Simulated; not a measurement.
## Single-point calculation of Pb2TeS

System: Pb2TeS (R-3m, 4 atoms in the cell).
Method: DFT, PBE, dispersion d3bj, plane waves, PAW, spin-orbit coupling.

The structure derives from a Materials Project entry. Figures and captions count atoms from 1; the log counts them from 0 in places.

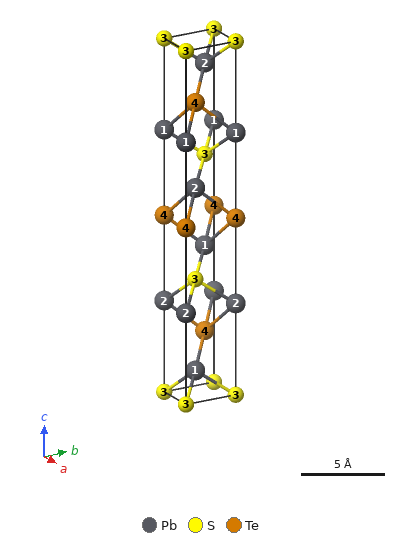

Figure 1. The input geometry (ball-and-stick view of the cell 3 times as large as that of the calculation, set on its symmetry axes, seen slightly off an axis; atoms are numbered from 1 in the order of the input). An atom can appear more than once, as a periodic image.

## Input
```yaml
crystal:
  lattice:
    - [2.221976119506, 1.282858510713, 7.259891755603]
    - [-2.221976119506, 1.282858510713, 7.259891755603]
    - [0.0, -2.565717021476, 7.259891755594]
  atoms:
    - { symbol: Pb, position: [0.741712, 0.741712, 0.741712] }
    - { symbol: Pb, position: [0.258288, 0.258288, 0.258288] }
    - { symbol: S, position: [0.0, 0.0, 0.0] }
    - { symbol: Te, position: [0.5, 0.5, 0.5] }
basis:
  ecutwfc: 420
  ecutrho_ratio: 6
kpoints:
  mp_grid: { grid: [8, 8, 8] }
hamiltonian:
  xc: pbe
  dispersion: d3bj
scf:
  occupations: { method: gaussian, width: 0.05 }
  mixing: { preconditioner: ldos }
output:
  forces: true
  stress: true
magnetization:
  noncollinear: true
  spin_orbit: true
```

Run on 8 threads of Arm Neoverse V1, 24 GiB of memory available, shared host.

Run as:
```bash
dft run input.yaml --threads 8 --pin off --max-ram 15360MiB --backend cpu --events-out ev --progress --plain --runs-dir out
```

## What the program printed
```
basis.fft_grid_basis auto: the FFT boxes are laid along the combinations [[1, 0, -1], [0, 1, -1], [0, 0, 1]] of the cell's own vectors, 4.444, 4.444 and 7.700 Å long. The dense box has 40×40×64 points. Along the cell's own vectors, as sized, it would have 64×64×64, 2.56 times as many. Of the 12 symmetry operations that the crystal satisfies within crystal.symmetry.tolerance (time reversal apart; of a slab, those that keep its plane) the dense box along the cell's own vectors carries 12, and the one as laid loses 8 of those. basis.fft_grid_basis: typed keeps the cell's own vectors: state it where this run's energies or levels are differenced outside the engine with another run's, or held beside a run that keeps those vectors.
Engine: dft, aarch64-unknown-linux-gnu
Pseudopotentials: kind: paw_fr
Pseudopotential: Pb, paw_fr, valence charge 14, recommended cutoff 420 eV (normal), Pb.paw#standard-fr
Pseudopotential: S, paw_fr, valence charge 6, recommended cutoff 420 eV (normal), S.paw#standard-fr
Pseudopotential: Te, paw_fr, valence charge 16, recommended cutoff 420 eV (normal), Te.paw#standard-fr
Functional definition: PBE
  parameter kappa = 0.804
  parameter beta = 0.06672455060314922
  exchange = pbe_x(kappa = kappa, mu = beta*pi^2/3)
  correlation = pbe_c(beta = beta)
non-collinear run that drives no moment, with spin-orbit: no starting moment large enough to seed its density (crystal.atoms[].spin), no starting occupations that ask for one, no magnetisation constraint and no magnetic field, so the semilocal B_xc is pinned to zero
Crystal: 4 atoms, lattice volume = 124.165 Å³
Basis set: ecut = 420 eV, 2437 PW (Γ), FFT grids on a1−a3, a2−a3, a3, exchange–correlation on 80×80×128 points (8 copies of the dense FFT grid, shifted against one another)
Bands: 60, of which v1, the nominal top of the filled ones, is band 50 counted from 1 (49 counted from 0)
Symmetry: 12 space group operations + 12 with time reversal
Magnetic group: BNS 166.98 (UNI 1328), of the structure as read, at distance tolerance 5.0e-5 Å
k-points: 65 of 512
Projection manifold: j_resolved (fully-relativistic pseudo-atomic orbitals)
Non-local potential: Pb, projectors of the file, l = 0: 2, l = 1: 4, l = 2: 4, l = 3: 4
Non-local potential: S, projectors of the file, l = 0: 2, l = 1: 4, l = 2: 4
Non-local potential: Te, projectors of the file, l = 0: 2, l = 1: 4, l = 2: 4, l = 3: 4
PAW form: soft (Blöchl's): semilocal exchange-correlation on the pseudo side does not see the compensation charge
PAW one-centre angular grid: Pb, 590 points (default); XC on 96 Gauss nodes
PAW one-centre angular grid: S, 110 points (default); XC on 64 Gauss nodes
PAW one-centre angular grid: Te, 590 points (default); XC on 64 Gauss nodes
Initial density: superposition of atomic densities (chi_scale 0.1, normalization cell, long waves kept (reshape's long-wave potential 0.20 eV rms))
Initial wavefunctions: pseudopotential atomic-orbital guess
Functional: x = pbe(κ = 0.804, μ = 0.2195149727645171), c = pbe(β = 0.06672455060314922)
spin=Noncollinear: LDOS preconditioning applied to the charge; magnetization (m_x, m_y, m_z) channels mix plain (no charge-response kernel on spin).
SCF iter   1: F=—  HF=-31778.828778 eV  |F-HF|=—  |Δ(HF+E_count)|=         —  Δρ=2.80e-2  dr2=3.61e0  dr2_m=0.00e0 (ungated)  ethr=3.10e-3  |M|=0.00e0 ∫|m|=0.00e0 μB  |m|>n=0.0e0 m-floor=0.0e0 τ_xc=0.0e0  β_m=1.00  ⟨swp⟩=9.0  Hψ=9978  notcnv=0  defer=10
SCF iter   2: F=—  HF=-31782.727944 eV  |F-HF|=—  |Δ(HF+E_count)|=    3.90e0  Δρ=6.15e-2  dr2=2.61e1  dr2_m=0.00e0 (ungated)  ethr=3.10e-3  |M|=0.00e0 ∫|m|=0.00e0 μB  |m|>n=0.0e0 m-floor=0.0e0 τ_xc=0.0e0  β_m=0.59  ⟨swp⟩=5.2  Hψ=5004  notcnv=0  defer=254  recentre
SCF iter   3: F=—  HF=-31777.897962 eV  |F-HF|=—  |Δ(HF+E_count)|=    4.83e0  Δρ=8.07e-3  dr2=2.39e-1  dr2_m=0.00e0 (ungated)  ethr=3.10e-3  |M|=0.00e0 ∫|m|=0.00e0 μB  |m|>n=0.0e0 m-floor=0.0e0 τ_xc=0.0e0  β_m=0.82  ⟨swp⟩=5.0  Hψ=4672  notcnv=0  defer=282
SCF iter   4: F=—  HF=-31777.847925 eV  |F-HF|=—  |Δ(HF+E_count)|=   5.00e-2  Δρ=1.99e-3  dr2=1.56e-2  dr2_m=0.00e0 (ungated)  ethr=4.77e-4  |M|=0.00e0 ∫|m|=0.00e0 μB  |m|>n=0.0e0 m-floor=0.0e0 τ_xc=0.0e0  β_m=0.71  ⟨swp⟩=3.2  Hψ=3172  notcnv=0  defer=280
SCF iter   5: F=—  HF=-31777.844712 eV  |F-HF|=—  |Δ(HF+E_count)|=   3.21e-3  Δρ=7.72e-4  dr2=3.16e-3  dr2_m=0.00e0 (ungated)  ethr=3.11e-5  |M|=0.00e0 ∫|m|=0.00e0 μB  |m|>n=0.0e0 m-floor=0.0e0 τ_xc=0.0e0  β_m=0.75  ⟨swp⟩=2.0  Hψ=2343  notcnv=0  defer=280
SCF iter   6: F=—  HF=-31777.843964 eV  |F-HF|=—  |Δ(HF+E_count)|=   7.48e-4  Δρ=1.77e-4  dr2=1.30e-4  dr2_m=0.00e0 (ungated)  ethr=6.31e-6  |M|=0.00e0 ∫|m|=0.00e0 μB  |m|>n=0.0e0 m-floor=0.0e0 τ_xc=0.0e0  β_m=0.73  ⟨swp⟩=2.0  Hψ=2252  notcnv=0  defer=280
SCF iter   7: F=—  HF=-31777.843959 eV  |F-HF|=—  |Δ(HF+E_count)|=   5.28e-6  Δρ=6.48e-5  dr2=1.26e-5  dr2_m=0.00e0 (ungated)  ethr=2.60e-7  |M|=0.00e0 ∫|m|=0.00e0 μB  |m|>n=0.0e0 m-floor=0.0e0 τ_xc=0.0e0  β_m=0.80  ⟨swp⟩=2.0  Hψ=2338  notcnv=0  defer=280
SCF iter   8: F=—  HF=-31777.843988 eV  |F-HF|=—  |Δ(HF+E_count)|=   2.84e-5  Δρ=9.40e-6  dr2=1.59e-7  dr2_m=0.00e0 (ungated)  ethr=2.52e-8  |M|=0.00e0 ∫|m|=0.00e0 μB  |m|>n=0.0e0 m-floor=0.0e0 τ_xc=0.0e0  β_m=0.70  ⟨swp⟩=2.0  Hψ=2419  notcnv=0  defer=280
SCF iter   9: F=-31777.843987 eV  HF=-31777.843987 eV  |F-HF|=7.45e-8  |Δ(HF+E_count)|=   5.70e-9  Δρ=3.56e-6  dr2=8.20e-8  dr2_m=0.00e0 (ungated)  ethr=2.00e-10  |M|=0.00e0 ∫|m|=0.00e0 μB  |m|>n=0.0e0 m-floor=0.0e0 τ_xc=0.0e0  ⟨swp⟩=5.0  Hψ=7593  notcnv=0
SCF 1 converged in 9 iterations: F = -31777.843987 eV  dr2 = 8.20e-8
  greatest PAW one-centre occupation: 0.997 electrons in one spin orbital (limit 2), on the Te atom at site 3 (counted from 0), in its partial waves of l = 2
```

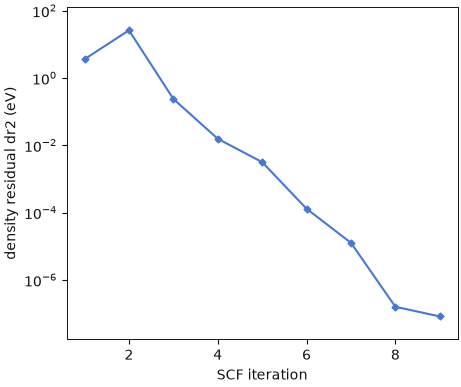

Figure 2. Convergence of the self-consistent field: density residual dr2 against the SCF iteration. The residual comes down, with one marked jump up, by a factor of about 7, at step 2.

```
SCF converged after 9 iterations
Magnetization: |M| = 0.0000 μB,  M = (+0.0000, +0.0000, +0.0000) μB
Absolute magnetization: 0.0000 μB (∫|m|)
  site 0: m = (+0.0000, +0.0000, +0.0000) μB, |m| = 0.0000 μB  (R = 1.25 Å)
  site 1: m = (+0.0000, +0.0000, +0.0000) μB, |m| = 0.0000 μB  (R = 1.25 Å)
  site 2: m = (+0.0000, +0.0000, +0.0000) μB, |m| = 0.0000 μB  (R = 1.25 Å)
  site 3: m = (+0.0000, +0.0000, +0.0000) μB, |m| = 0.0000 μB  (R = 1.34 Å)
Free energy (F): -31777.843987 eV
Harris-Foulkes:  -31777.843987 eV  (|F-HF|=7.45e-8)
Internal energy: -31777.843794 eV  (E = F + TS)
E sigma→0 (E₀):  -31777.843891 eV
Entropy (-TS):   -0.000193 eV (-0.048 meV/atom)
Fermi energy:    8.007276 eV
--- Per-component energies (eV) ---
  E_band       = -394.362906
  E_kinetic    = 861.082210
  E_local      = -3763.753552  (includes V_loc(G=0)·N_el)
  E_nonlocal   = 420.089441
  E_hartree    = 1797.040240
  E_xc         = -662.988706
  E_vxc        = -456.250323  (∫ρ·V_xc dr)
  E_paw        = -26152.435299  (= ΣΔE_a)
  E_vpaw       = -1049.608558  (= ΣTr[D̂ρ^β])
  E_aug_tail   = 0.000040  (compensation charges beyond the density's cutoff)
  E_ewald      = -4275.434350
  E_disp       = -1.443818  (pairwise vdW)
  E_smearing   = -0.000193  (= −TS)
  E_closure    = 0.000000  (closes the sum)
  Σ components = -31777.843987   (vs F -31777.843987, Δ=0.00e0)
--- Forces (eV/Å), atoms counted from 1 ---
  atom   1  Pb     0.00000000     0.00000000    -0.03036179
  atom   2  Pb     0.00000000    -0.00000000     0.03036179
  atom   3  S     -0.00000000     0.00000000    -0.00000000
  atom   4  Te     0.00000000     0.00000000     0.00000000
  max |Σ_I F_I| component: 6.94e-18 eV/Å
--- Stress (GPa, compression-positive) ---
       -2.070077       0.000000       0.000000
        0.000000      -2.070077      -0.000000
        0.000000      -0.000000      -2.057199
  P = ⅓ Tr σ = -2.0658 GPa (-20.658 kbar)
```

## Results in brief

| quantity | value |
| --- | --- |
| outcome | converged |
| space group (tolerance 0.01 Å) | R-3m (166) |
| electrons treated | 50 |
| free energy | −31777.8440 eV |
| Fermi energy | 8.007 eV |
| net moment of the cell | 0.00 μB |
| integrated absolute moment | 0.00 μB |
| pressure | −2.07 GPa |
| largest force (length of the vector) | 0.030 eV/Å |
| wall time | 12 s (CPU time 89 s) |
| peak memory | 1.7 GiB |

Settings chosen away from the usual ones: scf.mixing.preconditioner = "ldos", hamiltonian.dispersion = "d3bj", basis.ecutrho_ratio = 6.
